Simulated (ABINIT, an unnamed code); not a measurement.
# AgCl (Pm-3m): Bethe-Salpeter spectra with ABINIT, part 2 of 3

Aim: follow the lowest exciton of AgCl (Pm-3m) as the mesh is refined.

ABINIT 10.8.3 and the unnamed code; LDA and many-body steps on it, plane waves. Known limits of the many-body steps: not at the basis limit; d shell near the gap, gap tends to lie low; no spin-orbit coupling; coarse k mesh; bindings not settled in the k mesh.

So far. Step 4 (Self-energy, 4×4×4 mesh, 49 bands, screening to 119.7 …): The gap on the mesh goes from 0.27 eV to 1.71 eV, a correction of +1.43 eV. Step 5 (Excitons): The lowest state lies at 2.878 eV, 0.344 eV under the direct gap.

### Step 6. Triplet (no exchange term)

Level of this step: Bethe-Salpeter equation on LDA with a scissors shift, plane waves, norm-conserving pseudopotentials (ABINIT).

The input, run.abi:

```
acell 3*1.0 Angstrom
rprim 
  3.433973000000 0.000000000000 0.000000000000
  0.000000000000 3.433973000000 0.000000000000
  0.000000000000 0.000000000000 3.433973000000
ntypat 2
znucl 47 17
natom 2
typat 1 2
xred 
  0.000000000000 0.000000000000 0.000000000000
  0.500000000000 0.500000000000 0.500000000000
pp_dirpath "pseudos"
pseudos "Ag.upf, Cl.upf"
ecut 39
ngkpt 4 4 4
nshiftk 1
shiftk 0 0 0
kptopt 1
chksymbreak 0
istwfk *1
occopt 1
irdwfk 1
optdriver 99
bs_calctype 1
mbpt_sciss 1.435 eV
bs_loband 6
nband 15
bs_exchange_term 0
bs_coulomb_term 11
bs_coupling 0
bs_algorithm 1
bs_freq_mesh 0 7 0.05 eV
zcut 0.15 eV
ecuteps 4
ecutwfn 19.5
inclvkb 2
irdscr 1
indata_prefix "in"
outdata_prefix "out"
tmpdata_prefix "tmp"
```

On the command line:

```bash
$ OMP_NUM_THREADS=1 mpirun -n 4 abinit run.abi > log
```

Numbers of over 12 decimals in the logs are rounded to 6 here.

What it wrote:

```text
.Version 10.8.3 of ABINIT. v10.8.2 released Aug 2026.

 Symmetries : space group Pm -3 m (#221); Bravais cP (primitive cubic)
[... echo of the input left out ...]
== DATASET  1 ==================================================================
-   mpi_nproc: 4, omp_nthreads: 1 (-1 if OMP is not activated)

--- !DatasetInfo
iteration_state: {dtset: 1, }
dimensions: {natom: 2, nkpt: 10, mband: 15, nsppol: 1, nspinor: 1, nspden: 1, mpw: 1141, }
cutoff_energies: {ecut:  19.5, pawecutdg:  -1.0, }
electrons: {nelect:   2.60000000E+01, charge:   0.00000000E+00, occopt:   1.00000000E+00, tsmear:   1.00000000E-02, }

 Exciton: Calculation of dielectric properties by solving the Bethe-Salpeter equation
 in frequency domain and reciprocal space on a transitions basis set.
 Based on a program developed by L. Reining, V. Olevano, F. Sottile,
 S. Albrecht, and G. Onida. Incorporated in ABINIT by M. Giantomassi.

.Using double precision arithmetic ; gwpc =  8

[... cell and pseudopotentials left out ...]
--------------------------------------------------------------------------------

 ==== K-mesh for the wavefunctions ====
 Number of points in the irreducible wedge :    10
[... list of points left out ...]
 Together with 48 symmetry operations and time-reversal symmetry
 yields    64 points in the full Brillouin Zone.

 ==== Q-mesh for the screening function ====
 Number of points in the irreducible wedge :    10
[... list of points left out ...]
 Together with 48 symmetry operations and time-reversal symmetry
 yields    64 points in the full Brillouin Zone.

 vcoul_init : cutoff-mode = AUXILIARY_FUNCTION
 q-points for optical limit:   1
     1)      0.000010    0.000020    0.000030
 setmesh: FFT mesh size selected  =    20x   20x   20
[...]
average of density, n =  0.095063
 r_s =    1.3592
 omega_plasma =   29.7415 [eV]

. Writing resonant excitonic Hamiltonian on file out_BSR; file size=   0.01 [Gb].
 Direct diagonalization of the resonant excitonic Hamiltonian, Matrix size= 1024
. Using LAPACK sequential version.
 Excitonic eigenvalues in eV up to n=   32
   2.85888   2.85889   2.85896   3.15068   3.15096   3.15121   3.83186   3.83316
   3.83416   3.86160   3.86166   3.86177   3.92741   3.92746   3.92754   3.93985
   3.93987   3.93989   4.08619   4.08760   4.40194   4.40329   4.40673   4.42264
   4.47862   4.48662   4.51468   4.51775   4.55211   4.70542   4.70698   4.73597

 First excitonic eigenvalue=    2.86 [eV]
 Last  excitonic eigenvalue=   13.43 [eV]

 GW  direct gap       3.22  0.00 [eV]
 EXC direct gap       2.86  0.00 [eV]
 EXC binding energy   0.36  0.00 [eV]

 Excitonic eigenvalues up to the GW energy gap [eV]
  1 (  2.86  0.00)
  2 (  2.86  0.00)
  3 (  2.86  0.00)
  4 (  3.15  0.00)
  5 (  3.15  0.00)
  6 (  3.15  0.00)

 Macroscopic dielectric function:
 omega [eV] <KS_RPA_nlf>  <GW_RPA_nlf>  <BSE>
   0.0000   7.2654   0.0000   5.3516   0.0000   6.0274   0.0000
   0.0500   7.2675   0.0129   5.3521   0.0030   6.0282   0.0048
   0.1000   7.2738   0.0258   5.3536   0.0060   6.0306   0.0097
[...]
0.4000   7.4047   0.1112   5.3840   0.0247   6.0793   0.0398
   0.4500   7.4435   0.1278   5.3927   0.0279   6.0933   0.0452

 Writing KS-RPA macroscopic dielectric function without local fields to file: out_RPA_NLF_MDF
 Writing GW-RPA macroscopic dielectric function without local fields to file: out_GW_NLF_MDF
 Writing EXC Macroscopic dielectric function to file: out_EXC_MDF

== END DATASET(S) ==============================================================
================================================================================

 -outvars: echo values of variables after computation  --------
           etotal      0.0000000000E+00
            nband          15
             nkpt          10
          spgroup         221
 [... the other variables as echoed above ...]

 Calculation completed.
```

Hardware: 4 MPI ranks of Intel Xeon 6975P-C (Granite Rapids), shared host.

The lowest triplet lies at 2.859 eV; without spin-orbit coupling triplets are dark, so no spectrum is read.

### Step 7. Beyond Tamm-Dancoff

run.abi, as its differences from that of step 6:

```diff
@@ -28,5 +28,5 @@
 nband 15
-bs_exchange_term 0
+bs_exchange_term 1
 bs_coulomb_term 11
-bs_coupling 0
+bs_coupling 1
 bs_algorithm 1
```

What it wrote:

```text
.Version 10.8.3 of ABINIT. v10.8.2 released Aug 2026.

 Symmetries : space group Pm -3 m (#221); Bravais cP (primitive cubic)
[... echo of the input left out ...]
== DATASET  1 ==================================================================
-   mpi_nproc: 4, omp_nthreads: 1 (-1 if OMP is not activated)

--- !DatasetInfo
iteration_state: {dtset: 1, }
dimensions: {natom: 2, nkpt: 10, mband: 15, nsppol: 1, nspinor: 1, nspden: 1, mpw: 1141, }
cutoff_energies: {ecut:  19.5, pawecutdg:  -1.0, }
electrons: {nelect:   2.60000000E+01, charge:   0.00000000E+00, occopt:   1.00000000E+00, tsmear:   1.00000000E-02, }

 Exciton: Calculation of dielectric properties by solving the Bethe-Salpeter equation
 in frequency domain and reciprocal space on a transitions basis set.
 Based on a program developed by L. Reining, V. Olevano, F. Sottile,
 S. Albrecht, and G. Onida. Incorporated in ABINIT by M. Giantomassi.

.Using double precision arithmetic ; gwpc =  8

[... cell and pseudopotentials left out ...]
--------------------------------------------------------------------------------

 ==== K-mesh for the wavefunctions ====
 Number of points in the irreducible wedge :    10
[... list of points left out ...]
 Together with 48 symmetry operations and time-reversal symmetry
 yields    64 points in the full Brillouin Zone.

 ==== Q-mesh for the screening function ====
 Number of points in the irreducible wedge :    10
[... list of points left out ...]
 Together with 48 symmetry operations and time-reversal symmetry
 yields    64 points in the full Brillouin Zone.

 vcoul_init : cutoff-mode = AUXILIARY_FUNCTION
 q-points for optical limit:   1
     1)      0.000010    0.000020    0.000030
 setmesh: FFT mesh size selected  =    20x   20x   20
[...]
q = (  0.000000  1.032799  0.000000) [r.l.u.]
 q = (  0.000000  0.000000  1.032799) [r.l.u.]
 q = (  1.032799  0.000000  0.000000) [r.l.u.]
 q = (  0.000000  1.032799  0.000000) [r.l.u.]
 q = (  0.000000  0.000000  1.032799) [r.l.u.]
 Number of electrons calculated from density =   25.9777; Expected =   26.0000
 average of density, n =  0.095063
 r_s =    1.3592
 omega_plasma =   29.7415 [eV]

. Writing resonant excitonic Hamiltonian on file out_BSR; file size=   0.01 [Gb].
. Writing coupling excitonic Hamiltonian on file out_BSC; file size=   0.01 [Gb].
. Direct diagonalization of the full excitonic Hamiltonian, Matrix size= 2048
. Using LAPACK sequential version to solve FHv = ev with H positive definite.
 First excitonic eigenvalue:    2.88 [eV].
 Last  excitonic eigenvalue:   13.67 [eV].

 GW  direct gap       3.22  0.00 [eV]
 EXC direct gap       2.88  0.00 [eV]
 EXC binding energy   0.34  0.00 [eV]

 Excitonic eigenvalues up to the GW energy gap [eV]
*** (  2.88  0.00)
*** (  2.88  0.00)
*** (  2.88  0.00)
*** (  3.18  0.00)
*** (  3.18  0.00)
*** (  3.18  0.00)

 Macroscopic dielectric function:
 omega [eV] <KS_RPA_nlf>  <GW_RPA_nlf>  <BSE>
   0.0000   7.2654   0.0000   5.3516   0.0000   5.8858   0.0000
   0.0500   7.2675   0.0129   5.3521   0.0030   5.8866   0.0046
   0.1000   7.2738   0.0258   5.3536   0.0060   5.8889   0.0092
[...]
0.4000   7.4047   0.1112   5.3840   0.0247   5.9353   0.0380
   0.4500   7.4435   0.1278   5.3927   0.0279   5.9487   0.0431

 Writing KS-RPA macroscopic dielectric function without local fields to file: out_RPA_NLF_MDF
 Writing GW-RPA macroscopic dielectric function without local fields to file: out_GW_NLF_MDF
 Writing EXC Macroscopic dielectric function to file: out_EXC_MDF

== END DATASET(S) ==============================================================
================================================================================

 -outvars: echo values of variables after computation  --------
           etotal      0.0000000000E+00
            nband          15
             nkpt          10
          spgroup         221
 [... the other variables as echoed above ...]

 Calculation completed.
```

Numbers from this step:

- direct gap of the transition levels: 3.222 eV
- transitions in the window: 1024
- lowest state: 2.88 eV
- binding of the lowest state below the direct gap: 0.3420 eV
- Coulomb term of one mesh cell: 0.3564 eV

The binding is 0.96 times the screened Coulomb term of one mesh cell (0.36 eV), so it is not shown settled.

The lowest state lies at 2.880 eV, 0.342 eV under the direct gap.

The ε₂ has structure finer than the step of the table below, so its rows give means over 0.5 eV, whole bins alone (the curve runs from 0 to 6.95 eV). Peaks (eV: height): BSE 2.90: 14.2, 3.90: 15.6, 5.35: 7.46; no electron-hole interaction 3.20: 11.0, 4.25: 14.9, 6.05: 8.55; Kohn-Sham, no shift 1.80: 11.1, 2.80: 14.6, 4.60: 8.49, 6.85: 9.64.

Mean over the three Cartesian directions of q; broadening 0.15 eV; transition window only. Limits: finite bands, cutoff and mesh; d shell near the gap, gap tends to lie low; no spin-orbit coupling; coarse k mesh; exciton not shown settled in the k mesh. ε₂ against photon energy; means over each step:

```csv
photon energy (eV),BSE,no electron-hole interaction,"Kohn-Sham, no shift"
0.5,0.0489,0.0315,0.151
1.0,0.114,0.0704,0.499
1.5,0.230,0.130,3.66
2.0,0.548,0.251,5.45
2.5,2.90,0.648,4.40
3.0,8.51,4.98,7.81
3.5,3.87,4.34,1.78
4.0,9.23,5.93,4.81
4.5,1.80,6.31,7.28
5.0,4.06,1.92,4.61
5.5,6.88,5.34,3.16
6.0,4.24,7.14,4.98
6.5,3.45,4.38,5.28
```

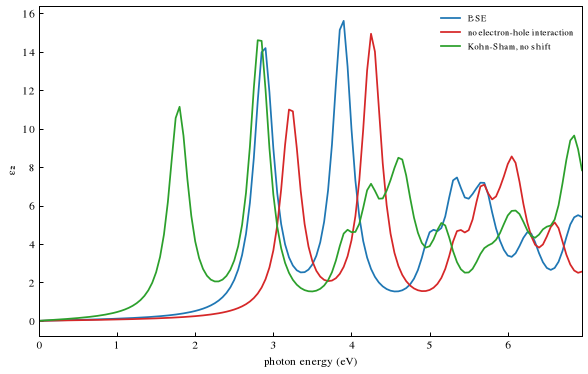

ε₂ against photon energy.

### Step 8. Dielectric constant by perturbation theory

This step: unnamed code; DFT, LDA, linear response to an electric field, plane waves, PAW.

ε∞ sets how strongly the crystal screens. Perturbation theory gives it with local fields and without a sum over empty bands.

The input, input.yaml:

```yaml
crystal:
  lattice:
    - [3.433973, 0.0, 0.0]
    - [0.0, 3.433973, 0.0]
    - [0.0, 0.0, 3.433973]
  atoms:
    - { symbol: Ag, position: [0.0, 0.0, 0.0] }
    - { symbol: Cl, position: [0.5, 0.5, 0.5] }
kpoints:
  mp_grid: { grid: [6, 6, 6] }
hamiltonian:
  xc: lda
scf:
  occupations: { method: fixed }
dielectric: {}
```

On the command line:

```bash
$ dft run input.yaml --threads 4 --pin off --max-ram 5529MiB --backend cpu --events-out ev --progress --plain --runs-dir out
```

What it wrote:

```text
Engine: dft, x86_64-unknown-linux-gnu
Pseudopotentials: kind: paw
Pseudopotential: Ag, paw, valence charge 19, recommended cutoff 420 eV (normal), Ag.paw
Pseudopotential: Cl, paw, valence charge 7, recommended cutoff 420 eV (normal), Cl.paw
Functional definition: SPW92
  exchange = slater_x
  correlation = pw_c
Crystal: 2 atoms, lattice volume = 40.494 Å³
[...]
site 0:
         1.60684   -0.00000    0.00000
         0.00000    1.60684    0.00000
         0.00000    0.00000    1.60684
    site 1:
        -1.60684    0.00000   -0.00000
        -0.00000   -1.60684    0.00000
         0.00000   -0.00000   -1.60684
  Z* charge neutrality: 5.299e-4 e pre-enforcement
  solved inside a basis spanned on kpoints, on 12×12×12 k-points, its susceptibility summed on 16×16×16: ε∞ is read to err by 2.2e-2, Z* by 2.0e-2 e (field_mesh: kpoints solves on kpoints); Z* is corrected for what the basis lacks
[key lines of the parts left out:]
SCF converged after 8 iterations
Free energy (F): -8502.526981 eV
Fermi energy:    8.120830 eV
```

Wall time 4.2 s (4 threads); peak memory 0.52 GiB.

The field response gives a mean ε∞ of 6.30, which the model screening below takes as its input.

### Step 9. Model screening

This step: ABINIT 10.8.3; Bethe-Salpeter equation on LDA with a scissors shift, plane waves, norm-conserving pseudopotentials.

run.abi, as its differences from that of step 7:

```diff
@@ -27,8 +27,8 @@
 bs_loband 6
-nband 15
+nband 16
 bs_exchange_term 1
-bs_coulomb_term 11
-bs_coupling 1
-bs_algorithm 1
-bs_freq_mesh 0 7 0.05 eV
+bs_coulomb_term 21
+bs_coupling 0
+bs_algorithm 2
+bs_freq_mesh 0 9 0.05 eV
 zcut 0.15 eV
@@ -37,3 +37,6 @@
 inclvkb 2
-irdscr 1
+mdf_epsinf 6.3
+irdden 1
+bs_haydock_niter 300
+bs_haydock_tol -0.02 0
 indata_prefix "in"
```

On the command line:

```bash
$ OMP_NUM_THREADS=1 mpirun -n 4 abinit run.abi > log
```

What it wrote:

```text
.Version 10.8.3 of ABINIT. v10.8.2 released Aug 2026.

 Symmetries : space group Pm -3 m (#221); Bravais cP (primitive cubic)
[... echo of the input left out ...]
== DATASET  1 ==================================================================
-   mpi_nproc: 4, omp_nthreads: 1 (-1 if OMP is not activated)

--- !DatasetInfo
iteration_state: {dtset: 1, }
dimensions: {natom: 2, nkpt: 10, mband: 16, nsppol: 1, nspinor: 1, nspden: 1, mpw: 1141, }
cutoff_energies: {ecut:  19.5, pawecutdg:  -1.0, }
[...]
0.0500   7.8695   0.0130   5.8610   0.0031   6.6198   0.0052
   0.1000   7.8759   0.0262   5.8626   0.0062   6.6224   0.0104
[...]
0.4000   8.0084   0.1125   5.8939   0.0254   6.6749   0.0430
   0.4500   8.0476   0.1292   5.9028   0.0288   6.6900   0.0488

== END DATASET(S) ==============================================================
================================================================================

 -outvars: echo values of variables after computation  --------
           etotal      0.0000000000E+00
            nband          16
             nkpt          10
          spgroup         221
 [... the other variables as echoed above ...]

 Calculation completed.
```

Numbers from this step:

| Property | Result |
| --- | --- |
| direct gap of the transition levels | 3.222 eV |
| transitions in the window | 1536 |
| Coulomb term of one mesh cell | 0.4725 eV |

The ε₂ has structure finer than the step of the table below, so its rows give means over 0.5 eV, whole bins alone (the curve runs from 0 to 9 eV). Peaks (eV: height): BSE 2.75: 14.1, 3.75: 15.8, 5.55: 8.45, 7.70: 10.8, 8.90: 6.97; no electron-hole interaction 3.20: 11.0, 4.25: 15.0, 6.05: 9.37, 8.30: 12.9; Kohn-Sham, no shift 1.80: 11.1, 2.80: 14.6, 4.65: 9.36, 6.85: 13.0, 8.00: 7.78, 8.85: 5.36.

Mean over the three Cartesian directions of q; broadening 0.15 eV; transition window only. Limits: finite bands, cutoff and mesh; d shell near the gap, gap tends to lie low; no spin-orbit coupling; coarse k mesh; exciton not shown settled in the k mesh. The ε₂ by photon energy; means over each step:

```csv
photon energy (eV),BSE,no electron-hole interaction,"Kohn-Sham, no shift"
0.5,0.0554,0.0325,0.153
1.0,0.130,0.0723,0.503
1.5,0.271,0.133,3.67
2.0,0.705,0.255,5.46
2.5,5.16,0.654,4.41
3.0,6.45,4.98,7.82
3.5,6.12,4.35,1.81
4.0,7.21,5.94,4.88
4.5,1.90,6.33,7.79
5.0,5.49,1.95,4.95
5.5,7.47,5.42,3.28
6.0,4.41,7.74,5.28
6.5,3.81,4.63,6.29
7.0,5.47,3.31,9.10
7.5,7.00,5.38,3.10
8.0,6.60,7.20,6.04
8.5,3.49,8.04,3.00
```

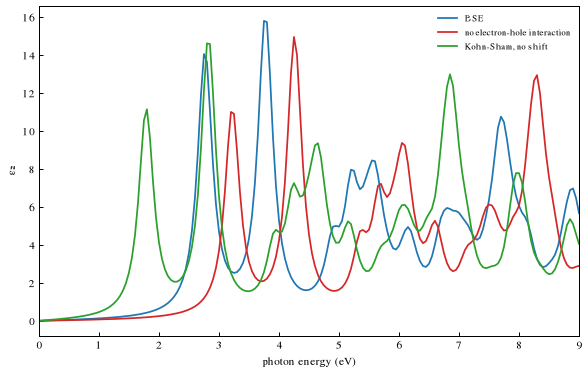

ε₂, plotted against photon energy.

### Step 10. Empty states on the mesh, 6×6×6 mesh, 27 bands

This step: DFT, LDA, plane waves, norm-conserving pseudopotentials.

The input, run.abi:

```
acell 3*1.0 Angstrom
rprim 
  3.433973000000 0.000000000000 0.000000000000
  0.000000000000 3.433973000000 0.000000000000
  0.000000000000 0.000000000000 3.433973000000
ntypat 2
znucl 47 17
natom 2
typat 1 2
xred 
  0.000000000000 0.000000000000 0.000000000000
  0.500000000000 0.500000000000 0.500000000000
pp_dirpath "pseudos"
pseudos "Ag.upf, Cl.upf"
ecut 39
ngkpt 6 6 6
nshiftk 1
shiftk 0.11 0.21 0.31
kptopt 3
chksymbreak 0
iscf -2
irdden 1
istwfk *1
nband 27
nbdbuf 4
tolwfr 1e-09
nstep 60
prtvol 0
indata_prefix "in"
outdata_prefix "out"
tmpdata_prefix "tmp"
```

What it wrote:

```text
.Version 10.8.3 of ABINIT. v10.8.2 released Aug 2026.

 Symmetries : space group Pm -3 m (#221); Bravais cP (primitive cubic)
[... echo of the input left out ...]
== DATASET  1 ==================================================================
-   mpi_nproc: 4, omp_nthreads: 1 (-1 if OMP is not activated)

--- !DatasetInfo
iteration_state: {dtset: 1, }
dimensions: {natom: 2, nkpt: 216, mband: 27, nsppol: 1, nspinor: 1, nspden: 1, mpw: 3194, }
cutoff_energies: {ecut:  39.0, pawecutdg:  -1.0, }
[...]
0.09362    0.09721    0.10814    0.11262    0.11534    0.18631    0.50325    0.50375
   0.63822    0.64771    0.65549    0.74240    0.75124    0.75922    0.88513    0.89856
   0.90879    0.95552    0.96927
 prteigrs : prtvol=0 or 1, do not print more k-points.

== END DATASET(S) ==============================================================
================================================================================

 -outvars: echo values of variables after computation  --------
            nband          27
             nkpt         216
          spgroup         221
 [... the other variables as echoed above ...]

 Calculation completed.
```

This step gave:

```yaml
gap: 0.5717 eV
k_of_the_valence_top: -0.4817, 0.035, 0.0517
k_of_the_conduction_bottom: 0.0183, 0.035, 0.0517
least_direct_gap: 1.931 eV
k_points_computed: 216
lowest_point_of_the_top_converged_band_above_the_valence_top: 17.51 eV
```

On this mesh the gap is 0.572 eV.

### Step 11. Denser, shifted k mesh (6×6×6)

This step: Bethe-Salpeter equation on LDA with a scissors shift, plane waves, norm-conserving pseudopotentials.

run.abi, as its differences from that of step 10:

```diff
@@ -20,10 +20,23 @@
 chksymbreak 0
-iscf -2
+istwfk *1
+occopt 1
+irdwfk 1
+optdriver 99
+bs_calctype 1
+mbpt_sciss 1.435 eV
+bs_loband 6
+nband 16
+bs_exchange_term 1
+bs_coulomb_term 21
+bs_coupling 0
+bs_algorithm 2
+bs_freq_mesh 0 9 0.05 eV
+zcut 0.15 eV
+ecuteps 3
+ecutwfn 19.5
+inclvkb 2
+mdf_epsinf 6.3
 irdden 1
-istwfk *1
-nband 27
-nbdbuf 4
-tolwfr 1e-09
-nstep 60
-prtvol 0
+bs_haydock_niter 300
+bs_haydock_tol -0.02 0
 indata_prefix "in"
```

What it wrote:

```text
.Version 10.8.3 of ABINIT. v10.8.2 released Aug 2026.

 Symmetries : space group Pm -3 m (#221); Bravais cP (primitive cubic)
[... echo of the input left out ...]
== DATASET  1 ==================================================================
-   mpi_nproc: 4, omp_nthreads: 1 (-1 if OMP is not activated)

--- !DatasetInfo
iteration_state: {dtset: 1, }
dimensions: {natom: 2, nkpt: 216, mband: 16, nsppol: 1, nspinor: 1, nspden: 1, mpw: 1138, }
cutoff_energies: {ecut:  19.5, pawecutdg:  -1.0, }
[...]
0.0500   5.7716   0.0047   4.6376   0.0016   5.1538   0.0024
   0.1000   5.7739   0.0093   4.6384   0.0031   5.1550   0.0048
[...]
0.4000   5.8208   0.0388   4.6540   0.0126   5.1792   0.0196
   0.4500   5.8344   0.0441   4.6585   0.0143   5.1861   0.0222

== END DATASET(S) ==============================================================
================================================================================

 -outvars: echo values of variables after computation  --------
           etotal      0.0000000000E+00
            nband          16
             nkpt         216
          spgroup         221
 [... the other variables as echoed above ...]

 Calculation completed.
```

This step gave:

```yaml
direct_gap_of_the_transition_levels: 3.366 eV
transitions_in_the_window: 5184
coulomb_term_of_one_mesh_cell: 0.3150 eV
```

(Continued in part 3 of 3.)

[Paths, hosts, dates, memory and timing lines, banners, echoed tables and standing remarks are left out of the program output.]

[Logs are printed without paths, hosts, clocks, repeated set-up lines and the standing remarks that a program may print on its own settings, such as how far it seeks lower states.]

[Runs of the session that timed out or met a known fault of the program may be left out.]

[Hosts, paths, dates, database ids (printed as entryN), source tags and the programs' standing remarks are cut or masked in the printed files.]

[G0W0 gaps are taken among the corrected bands and points alone; a level outside them can change the order at an edge.]

[Where the unnamed code stands beside ABINIT at settings called matched, ABINIT's density can come from a denser mesh and the files from another edition; pairs whose starting gaps differed by over 0.03 eV were left out, so agreement reads better than it is.]
